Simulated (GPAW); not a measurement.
# Cost against accuracy in the optics of TlBr

How far do the settings move the optical read-outs of TlBr?

Method: DFT, LDA, plane-wave PAW (GPAW data sets), scalar-relativistic, RPA, optical limit, in GPAW 26.7.0.

### Step 1. The starting structure

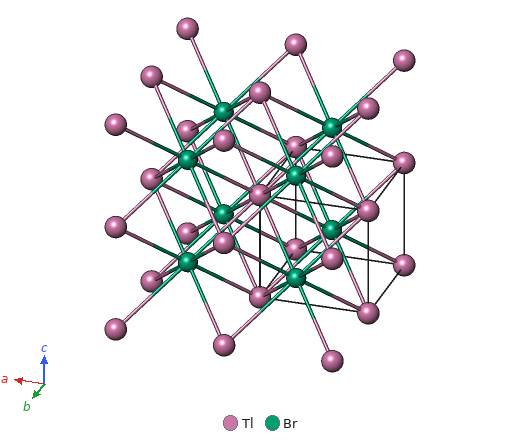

Start, viewed from a free direction; thallium pink, bromine teal. 2×2×2 cells are drawn. Some periodic images of atoms are drawn too.

### Step 2. Ground state

The self-consistent density comes first; it also tells whether there is a gap, which decides the occupations and the need for a Drude term.

This step: DFT, LDA, plane-wave PAW (GPAW data sets), scalar-relativistic, ground state (GPAW 26.7.0).

Input file gs.py:

```python
from ase import Atoms
from ase.dft.bandgap import bandgap
from gpaw import GPAW, PW, FermiDirac

atoms = Atoms(['Tl', 'Br'],
              cell=[[3.980000000000, 0.000000000000, 0.000000000000],
                    [0.000000000000, 3.980000000000, 0.000000000000],
                    [0.000000000000, 0.000000000000, 3.980000000000]],
              scaled_positions=[[0.000000000000, 0.000000000000, 0.000000000000],
                                [0.500000000000, 0.500000000000, 0.500000000000]],
              pbc=[True, True, True])
atoms.calc = GPAW(mode=PW(450), xc='LDA', kpts={'size': (6, 6, 6), 'gamma': True},
                  occupations=FermiDirac(0.05), maxiter=150, txt='gs.txt')
print('energy (eV)', atoms.get_potential_energy())
print('Fermi level (eV)', atoms.calc.get_fermi_level())
print('valence electrons', atoms.calc.get_number_of_electrons())
print('gap (eV)', bandgap(atoms.calc, output=None)[0])
print('direct gap (eV)', bandgap(atoms.calc, direct=True, output=None)[0])
atoms.calc.write('gs.gpw')
```

Run with:

```
$ OMP_NUM_THREADS=1 python gs.py
```

Numbers of over 12 decimals in the logs are rounded to 6 here.

Output:

```text
__  _  _
 | _ |_)|_||  |
 |__||  | ||/\| - 26.7.0

Versions:
  Python: 3.12.14
  ASE:    3.29.0
  Numpy:  2.5.5
  Scipy:  1.18.1
  Libxc:  7.0.0

Input parameters:
  mode=PW(ecut=450.000000),
  kpts=MonkhorstPack(size=(6, 6, 6), gamma=True),
  maxiter=150,
  occupations=Occupations(name='fermi-dirac', width=0.05, fixmagmom=False),
  xc=XC(name='LDA')

Diagonalizing LCAO Hamiltonian
Converting LCAO to pw mode
[...]
|          2 |        -7.227 |     2.000 |
|          3 |        -7.050 |     2.000 |
[...]
|         11 |         9.844 |     0.000 |
|         12 |         9.844 |     0.000 |

Gap: 1.627 eV
Transition (v -> c):
  (s=0, k=10, n=9, [0.50, 0.00, 0.00]) -> (s=0, k=10, n=10, [0.50, 0.00, 0.00])
No difference between direct/indirect transitions

--- standard output ---
energy (eV) -6.724197
Fermi level (eV) 3.623550
valence electrons 20.0
gap (eV) 1.627456
direct gap (eV) 1.627456
[key lines of the parts left out:]
Converged in 8 steps
Free energy:      -6.724197
dipole moment: (-16.544545, -16.544545, -16.544545)  # |e|*Ang
```

Wall time 3.9 s (1 thread of Arm Neoverse V2, shared host); peak memory 0.14 GiB.

Read-outs, printed or worked out from the files:

* energy: -6.724 eV
* Fermi energy: 3.624 eV
* gap on the k-mesh: 1.627 eV
* direct gap on the mesh: 1.627 eV
* electrons: 20

There is a gap, 1.63 eV on this mesh (points off the mesh can give less), so no carriers' term is needed.

### Step 3. Bands for the response

The response needs many more empty bands than the density does.

This step: DFT, LDA, plane-wave PAW (GPAW data sets), scalar-relativistic, bands at fixed density (GPAW 26.7.0).

Input file nscf.py:

```python
from ase.dft.bandgap import bandgap
from gpaw import GPAW, FermiDirac

calc = GPAW('gs.gpw').fixed_density(kpts={'size': (10, 10, 10), 'gamma': True}, nbands=48, convergence={'bands': 42},
                                    occupations=FermiDirac(0.001), txt='nscf.txt')
print('gap (eV)', bandgap(calc, output=None)[0])
print('direct gap (eV)', bandgap(calc, direct=True, output=None)[0])
print('top band over the Fermi level (eV)', min(calc.get_eigenvalues(kpt=k)[41] for k in range(len(calc.get_ibz_k_points()))) - calc.get_fermi_level())
calc.write('full.gpw', mode='all')
```

Run with:

```
$ OMP_NUM_THREADS=1 python nscf.py
```

Output:

```text
Diagonalizing LCAO Hamiltonian
Converting LCAO to pw mode
convergence criteria:
- Maximum integral of absolute [eigenst]ate change: 4e-08 eV^2 / valence electron
maximum number of iterations: 150

SCF iterations
|iter     |      energy | eigst |  dens |
|iter:   1||             | +3.64 |       |
|iter:   2||             | +2.28 |       |
|iter:   3||             | +1.32 |       |
[...]
|iter:  13||             | -6.98 |       |
|iter:  14||             | -7.36 |       |
|iter:  15||             | -7.84c|       |
SCF steps: 15
  __  _  _
 | _ |_)|_||  |
 |__||  | ||/\| - 26.7.0

Versions:
  Python: 3.12.14
  ASE:    3.29.0
  Numpy:  2.5.5
  Scipy:  1.18.1
  Libxc:  7.0.0

Input parameters:
  mode=PW(ecut=450.000000),
  convergence={'bands': 42},
  gpts=array([20, 20, 20]),
  kpts=MonkhorstPack(size=(10, 10, 10), gamma=True),
  maxiter=150,
  nbands=48,
  occupations=Occupations(name='fermi-dirac', width=0.001, fixmagmom=False),
  parallel={},
  xc=XC(name='LDA')

--- standard output ---
gap (eV) 1.627456
direct gap (eV) 1.627456
top band over the Fermi level (eV) 30.891001
```

It took 57 s on 1 thread; peak memory 0.21 GiB.

### Step 4. Dielectric function, RPA

Local fields let the induced charge screen the field inside the cell, which as a rule lowers ε, most along directions where the density is uneven.

This step: DFT, LDA, plane-wave PAW (GPAW data sets), scalar-relativistic, RPA, optical limit (GPAW 26.7.0).

Input file df.py:

```python
from gpaw.response.df import DielectricFunction

df = DielectricFunction('full.gpw', frequencies={'type': 'nonlinear', 'domega0': 0.03, 'omega2': 8},
                        ecut=80,
                        eta=0.1,
                        nbands=42,
                        txt='df.txt')
for direction in ['x']:
    df.get_dielectric_function(xc='RPA', direction=direction, filename=f'df_{direction}.csv')
```

Run with:

```
$ OMP_NUM_THREADS=1 python df.py
```

Output:

```text
Using integrator: PointIntegrator
NonLinearFrequencyDescriptor(from 0.000 to 49.845 eV, 465 points)
Nonperiodic BCs:  [False False False]
Using integrator: PointIntegrator
NonLinearFrequencyDescriptor(from 0.000 to 49.845 eV, 465 points)
Nonperiodic BCs:  [False False False]

Calculating chi0 body with:
    Ground state adapter containing:
    Number of spins: 1
    Number of kpoints: 1000
    Number of irreducible kpoints: 56
    Number of completely occupied states: 10
    Number of partially occupied states: 10

    Linear response parametrization:
    q_c: [0.0, 0.0, 0.0]
[...]
Calculating chi0 optical extensions with:
    Ground state adapter containing:
    Number of spins: 1
    Number of kpoints: 1000
    Number of irreducible kpoints: 56
    Number of completely occupied states: 10
    Number of partially occupied states: 10

    Linear response parametrization:
    Number of frequency points: 465
    Planewave cutoff: 80.0
    Number of bands: 42
    Number of planewaves: 93
    Broadening (eta): 0.1
Integrating chi0 head and wings.

Symmetries of q_c:
    Direct symmetries (Uq -> q): 48
    Indirect symmetries (TUq -> q): 0
In total 48 allowed symmetries.

56 groups of equivalent kpoints. 94.400000% reduction.

Integral kind: spectral function wings
```

The job ended after 8.7 s (1 thread; peak memory 0.4 GiB).

This step gave:

| Property | Result |
| --- | --- |
| electronic dielectric constant ε∞, mean over x, y and z (by symmetry where fewer were run) | 6.041 |
| main peak of Im epsilon, first axis | 4.822 eV |

The Im ε, E ∥ x has structure finer than the step of the table below, so its rows give means over 1 eV, whole bins alone (the curve runs from 0 to 19.9 eV). Peaks (eV: height): 3.7: 8.50, 4.8: 12.4, 9.8: 2.72.

Values under the direct gap are tails of Lorentzian lines. Table of Im ε, E ∥ x by photon energy; means over each step:

```csv
photon energy (eV),"Im ε, E ∥ x"
1,0.102
2,0.880
3,3.01
4,7.61
5,9.03
6,4.52
7,3.19
8,1.53
9,2.14
10,1.73
11,1.16
12,1.06
13,1.10
14,1.15
15,1.000
16,1.17
17,0.600
18,0.414
19,0.419
```

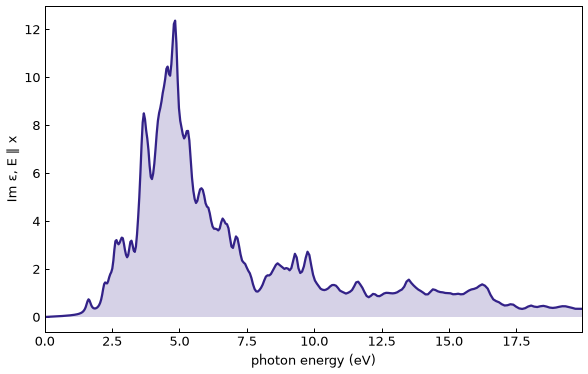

Im ε, E ∥ x, plotted against photon energy.

### Step 5. Broadening, 0.3 eV

Only the lines' width or shape changes, not the transitions.

df.py: that of step 4 with these lines changed.

```diff
@@ -4,3 +4,3 @@
                         ecut=80,
-                        eta=0.1,
+                        eta=0.3,
                         nbands=42,
```

Run with:

```
$ OMP_NUM_THREADS=1 python df.py
```

Output:

```text
Using integrator: PointIntegrator
NonLinearFrequencyDescriptor(from 0.000 to 49.845 eV, 465 points)
Nonperiodic BCs:  [False False False]
Using integrator: PointIntegrator
NonLinearFrequencyDescriptor(from 0.000 to 49.845 eV, 465 points)
Nonperiodic BCs:  [False False False]

Calculating chi0 body with:
    Ground state adapter containing:
    Number of spins: 1
    Number of kpoints: 1000
    Number of irreducible kpoints: 56
    Number of completely occupied states: 10
    Number of partially occupied states: 10

    Linear response parametrization:
    q_c: [0.0, 0.0, 0.0]
[...]
Calculating chi0 optical extensions with:
    Ground state adapter containing:
    Number of spins: 1
    Number of kpoints: 1000
    Number of irreducible kpoints: 56
    Number of completely occupied states: 10
    Number of partially occupied states: 10

    Linear response parametrization:
    Number of frequency points: 465
    Planewave cutoff: 80.0
    Number of bands: 42
    Number of planewaves: 93
    Broadening (eta): 0.3
Integrating chi0 head and wings.

Symmetries of q_c:
    Direct symmetries (Uq -> q): 48
    Indirect symmetries (TUq -> q): 0
In total 48 allowed symmetries.

56 groups of equivalent kpoints. 94.400000% reduction.

Integral kind: spectral function wings
```

It took 8.6 s on 1 thread; peak memory 0.4 GiB.

Numbers from this step:

```
electronic dielectric constant ε∞, mean over x, y and z (by symmetry where fewer were run) : 6.018
main peak of Im epsilon, first axis                                                        : 4.746 eV
```

The Im ε has structure finer than the step of the table below, so its rows give means over 1 eV, whole bins alone (the curve runs from 0 to 19.9 eV). Peaks (eV: height): base run 3.7: 8.50, 4.8: 12.4, 9.8: 2.72; broadening, 0.3 eV 4.7: 8.97.

The runs together. Im ε against photon energy; means over each step:

```csv
photon energy (eV),base run,"broadening, 0.3 eV"
1,0.102,0.249
2,0.880,1.13
3,3.01,3.23
4,7.61,6.77
5,9.03,7.83
6,4.52,4.63
7,3.19,3.11
8,1.53,1.82
9,2.14,2.06
10,1.73,1.72
11,1.16,1.23
12,1.06,1.08
13,1.10,1.10
14,1.15,1.13
15,1.000,1.01
16,1.17,1.07
17,0.600,0.655
18,0.414,0.458
19,0.419,0.432
```

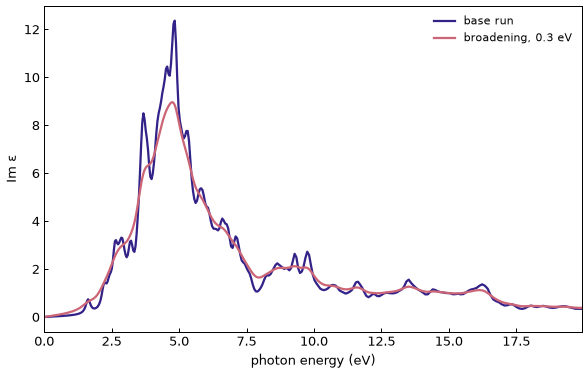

Im ε, plotted against photon energy.

ε∞ goes from 6.04 to 6.02 and the main peak goes from 4.82 to 4.75 eV, at about the same cost with the bands' step included (this step alone took 8.6 s, against 8.7 s).

### Step 6. Long-range kernel, α = 0.1 with scissors of 1.5 eV

The long-range kernel −α/q² adds an attraction of electron and hole with one typed parameter; it suits continuum excitons, not bound series.

This step: DFT, LDA, plane-wave PAW (GPAW data sets), scalar-relativistic, linear-response TDDFT with the long-range kernel, α = 0.1, optical limit (GPAW 26.7.0).

Input file df.py:

```python
from gpaw.response.df import DielectricFunction

df = DielectricFunction('full.gpw', frequencies={'type': 'nonlinear', 'domega0': 0.03, 'omega2': 8},
                        ecut=80,
                        eta=0.1,
                        nbands=42,
                        eshift=1.5,
                        txt='df.txt')
for direction in ['x']:
    df.get_dielectric_function(xc='LR0.1', direction=direction, filename=f'df_{direction}.csv')
```

Run with:

```
$ OMP_NUM_THREADS=1 python df.py
```

Output:

```text
Using integrator: PointIntegrator
NonLinearFrequencyDescriptor(from 0.000 to 49.845 eV, 465 points)
Nonperiodic BCs:  [False False False]
Using integrator: PointIntegrator
NonLinearFrequencyDescriptor(from 0.000 to 49.845 eV, 465 points)
Nonperiodic BCs:  [False False False]

Calculating chi0 body with:
    Ground state adapter containing:
    Number of spins: 1
    Number of kpoints: 1000
    Number of irreducible kpoints: 56
    Number of completely occupied states: 10
    Number of partially occupied states: 10

    Linear response parametrization:
    q_c: [0.0, 0.0, 0.0]
[...]
Calculating chi0 optical extensions with:
    Ground state adapter containing:
    Number of spins: 1
    Number of kpoints: 1000
    Number of irreducible kpoints: 56
    Number of completely occupied states: 10
    Number of partially occupied states: 10

    Linear response parametrization:
    Number of frequency points: 465
    Planewave cutoff: 80.0
    Number of bands: 42
    Number of planewaves: 93
    Broadening (eta): 0.1
Integrating chi0 head and wings.

Symmetries of q_c:
    Direct symmetries (Uq -> q): 48
    Indirect symmetries (TUq -> q): 0
In total 48 allowed symmetries.

56 groups of equivalent kpoints. 94.400000% reduction.

Integral kind: spectral function wings
```

Elapsed: 8.6 s, on 1 thread; peak memory 0.4 GiB.

This step gave:

```
electronic dielectric constant ε∞, mean over x, y and z (by symmetry where fewer were run) : 5.015
main peak of Im epsilon, first axis                                                        : 6.307 eV
```

The Im ε has structure finer than the step of the table below, so its rows give means over 2 eV, whole bins alone (the curve runs from 0 to 19.9 eV). Peaks (eV: height): base run 3.7: 8.50, 4.8: 12.4, 9.8: 2.72; long-range kernel, α = 0.1 with scissors of 1.5 eV 5.2: 9.50, 6.3: 12.4, 11.3: 2.71.

The runs together. The Im ε by photon energy; means over each step:

```csv
photon energy (eV),base run,"long-range kernel, α = 0.1 with scissors of 1.5 eV"
2,1.22,0.0872
4,7.24,2.20
6,5.01,8.74
8,1.97,3.78
10,1.72,1.84
12,1.04,1.45
14,1.14,1.09
16,1.00,1.09
18,0.434,0.894
```

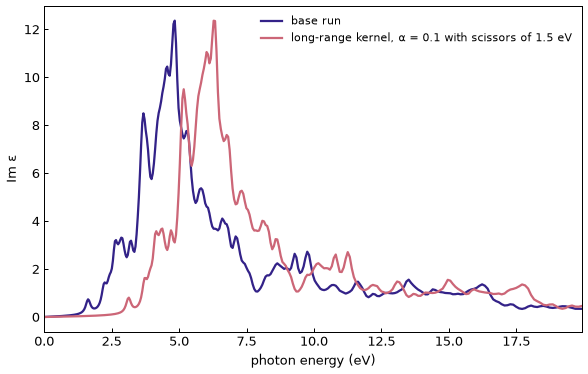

Im ε, plotted against photon energy.

ε∞ goes from 6.04 to 5.02 and the main peak goes from 4.82 to 6.31 eV, at about the same cost with the bands' step included (this step alone took 8.6 s, against 8.7 s). Kernel and scissors change together here, so their effects are mixed.

### Step 7. One more variant

In this try the input is made faulty on purpose, to show what that does.

This step: DFT, LDA, plane-wave PAW (GPAW data sets), scalar-relativistic, RPA, optical limit (GPAW 26.7.0).

Input file df.py:

```python
from gpaw.response.df import DielectricFunction

df = DielectricFunction('full.gpw', frequencies={'type': 'nonlinear', 'domega0': 0.03, 'omega2': 8},
                        ecut=80,
                        eta=0.1,
                        nbands=11,
                        txt='df.txt')
for direction in ['x']:
    df.get_dielectric_function(xc='RPA', direction=direction, filename=f'df_{direction}.csv')
```

Run with:

```
$ OMP_NUM_THREADS=1 python df.py
```

Output:

```text
Using integrator: PointIntegrator
NonLinearFrequencyDescriptor(from 0.000 to 20.694 eV, 334 points)
Nonperiodic BCs:  [False False False]
Using integrator: PointIntegrator
NonLinearFrequencyDescriptor(from 0.000 to 20.694 eV, 334 points)
Nonperiodic BCs:  [False False False]

Calculating chi0 body with:
    Ground state adapter containing:
    Number of spins: 1
    Number of kpoints: 1000
    Number of irreducible kpoints: 56
    Number of completely occupied states: 10
    Number of partially occupied states: 10

    Linear response parametrization:
    q_c: [0.0, 0.0, 0.0]
    Number of frequency points: 334
    Planewave cutoff: 80.0
    Number of bands: 11
    Number of planewaves: 93
    Broadening (eta): 0.1

Integrating chi0 body.

Symmetries of q_c:
    Direct symmetries (Uq -> q): 48
    Indirect symmetries (TUq -> q): 0
In total 48 allowed symmetries.

56 groups of equivalent kpoints. 94.400000% reduction.

Integral kind: spectral function

Calculating chi0 optical extensions with:
    Ground state adapter containing:
    Number of spins: 1
    Number of kpoints: 1000
    Number of irreducible kpoints: 56
    Number of completely occupied states: 10
    Number of partially occupied states: 10

    Linear response parametrization:
    Number of frequency points: 334
    Planewave cutoff: 80.0
    Number of bands: 11
    Number of planewaves: 93
    Broadening (eta): 0.1
Integrating chi0 head and wings.

Symmetries of q_c:
    Direct symmetries (Uq -> q): 48
    Indirect symmetries (TUq -> q): 0
In total 48 allowed symmetries.

56 groups of equivalent kpoints. 94.400000% reduction.

Integral kind: spectral function wings
```

Elapsed: 3.8 s, on 1 thread; peak memory 0.35 GiB.

The run finished. A setting was moved off its sound value on purpose, so it serves as a test and not as the result.

The fault put into the input: too few bands in the response.

The cure is to go back to the base run's input.

ε∞ goes from 6.04 to 4.36 and the main peak goes from 4.82 to 4.78 eV, at about the same cost with the bands' step included (this step alone took 3.8 s, against 8.7 s).

The Im ε has structure finer than the step of the table below, so its rows give means over 1 eV, whole bins alone (the curve runs from 0 to 19.9 eV). Peaks (eV: height): sound run 3.7: 8.50, 4.8: 12.4, 9.8: 2.72; this run 3.7: 8.71, 4.8: 11.5.

The runs together. Table of Im ε by photon energy; means over each step:

```csv
photon energy (eV),sound run,this run
1,0.102,0.0945
2,0.880,0.857
3,3.01,3.01
4,7.61,7.61
5,9.03,6.78
6,4.52,1.24
7,3.19,0.310
8,1.53,0.380
9,2.14,0.559
10,1.73,0.105
11,1.16,0.0383
12,1.06,0.0904
13,1.10,0.297
14,1.15,0.433
15,1.000,0.0629
16,1.17,0.0318
17,0.600,0.0306
18,0.414,0.0146
19,0.419,0.00421
```

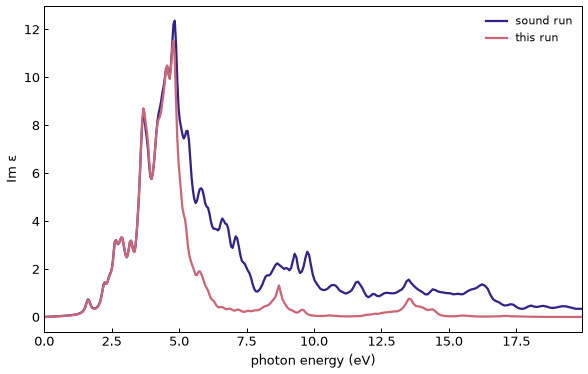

Im ε, plotted against photon energy.

### Step 8. Bootstrap kernel with scissors of 1.5 eV

A long-range kernel whose strength is iterated with ε.

This step: DFT, LDA, plane-wave PAW (GPAW data sets), scalar-relativistic, linear-response TDDFT with the bootstrap kernel, optical limit (GPAW 26.7.0).

Input file df.py:

```python
from gpaw.response.df import DielectricFunction

df = DielectricFunction('full.gpw', frequencies={'type': 'nonlinear', 'domega0': 0.03, 'omega2': 8},
                        ecut=80,
                        eta=0.1,
                        nbands=42,
                        eshift=1.5,
                        txt='df.txt')
for direction in ['x']:
    df.get_dielectric_function(xc='Bootstrap', direction=direction, filename=f'df_{direction}.csv')
```

Run with:

```
$ OMP_NUM_THREADS=1 python df.py
```

Output:

```text
Using integrator: PointIntegrator
NonLinearFrequencyDescriptor(from 0.000 to 49.845 eV, 465 points)
Nonperiodic BCs:  [False False False]
Using integrator: PointIntegrator
NonLinearFrequencyDescriptor(from 0.000 to 49.845 eV, 465 points)
Nonperiodic BCs:  [False False False]

Calculating chi0 body with:
    Ground state adapter containing:
    Number of spins: 1
    Number of kpoints: 1000
    Number of irreducible kpoints: 56
    Number of completely occupied states: 10
    Number of partially occupied states: 10

    Linear response parametrization:
    q_c: [0.0, 0.0, 0.0]
[...]
Calculating chi0 optical extensions with:
    Ground state adapter containing:
    Number of spins: 1
    Number of kpoints: 1000
    Number of irreducible kpoints: 56
    Number of completely occupied states: 10
    Number of partially occupied states: 10

    Linear response parametrization:
    Number of frequency points: 465
    Planewave cutoff: 80.0
    Number of bands: 42
    Number of planewaves: 93
    Broadening (eta): 0.1
Integrating chi0 head and wings.

Symmetries of q_c:
    Direct symmetries (Uq -> q): 48
    Indirect symmetries (TUq -> q): 0
In total 48 allowed symmetries.

56 groups of equivalent kpoints. 94.400000% reduction.

Integral kind: spectral function wings
```

Wall time 8.6 s (1 thread); peak memory 0.4 GiB.

Numbers from this step:

| Quantity | Value |
| --- | --- |
| electronic dielectric constant ε∞, mean over x, y and z (by symmetry where fewer were run) | 5.610 |
| main peak of Im epsilon, first axis | 5.109 eV |

(Part 1 of 2 ends here.)

[Machine, clock and banner lines and Python warnings are left out of the logs.]

[Logs are printed without paths, hosts, clocks, repeated set-up lines and the standing remarks that a program may print on its own settings, such as how far it seeks lower states.]

[Hosts, paths, dates, database ids (printed as entryN), source tags and the programs' standing remarks are cut or masked in the printed files.]
